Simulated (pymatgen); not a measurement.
# SrAs₂O₆ seen with X-rays and with neutrons

SrAs₂O₆ (space group P3̄1m, No. 162); a = 4.878 Å and c = 5.451 Å (computed by DFT). Both patterns were computed from this one structure by kinematic theory, for Co Kα radiation (1.7903 Å) and neutrons of 1.622 Å (nuclear scattering alone). The axis d doesn’t depend on the wavelength, so lines of the same planes stand at the same place.

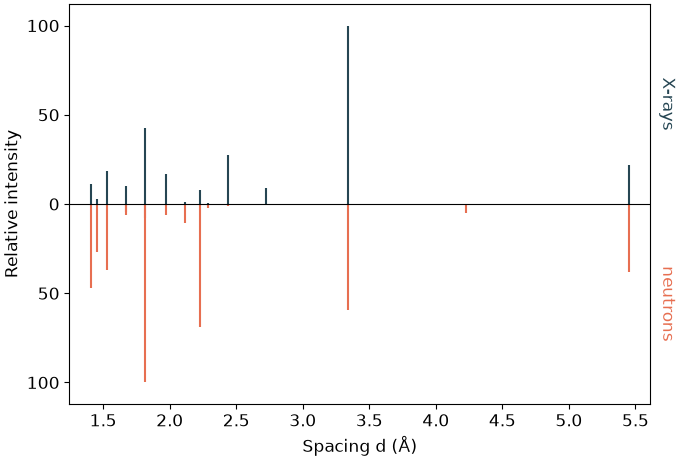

In the range that both cover, (101) (d = 3.339 Å) is the strongest line with X-rays and (112) (d = 1.818 Å) with neutrons. (111) goes from 8 % with X-rays to 69 % with neutrons. (101) goes from 100 % with X-rays to 59 % with neutrons. X-rays scatter from electrons, so Sr with 38 of them outweighs O with 8, and the atoms' scattering falls off towards small d. Neutrons scatter from nuclei, without such a fall-off, and with scattering lengths that have nothing to do with the number of electrons: 7.0 fm for Sr, 6.6 fm for As and 5.8 fm for O. The X-ray pattern was computed with the atoms at rest, the neutron pattern with B factors of 0.4 to 0.6 Å². Both patterns are scaled to their strongest line in the range shown; lines under about 1 % are missing. The run says nothing on whether this crystal structure is the stable one.

Wall times of the underlying runs (pymatgen, SrAs2O6), all on 1 thread of Arm Neoverse V1, shared host:

| run | wall time |
| --- | --- |
| X-ray powder pattern | 1.5 s |
| neutron powder pattern | 1.4 s |
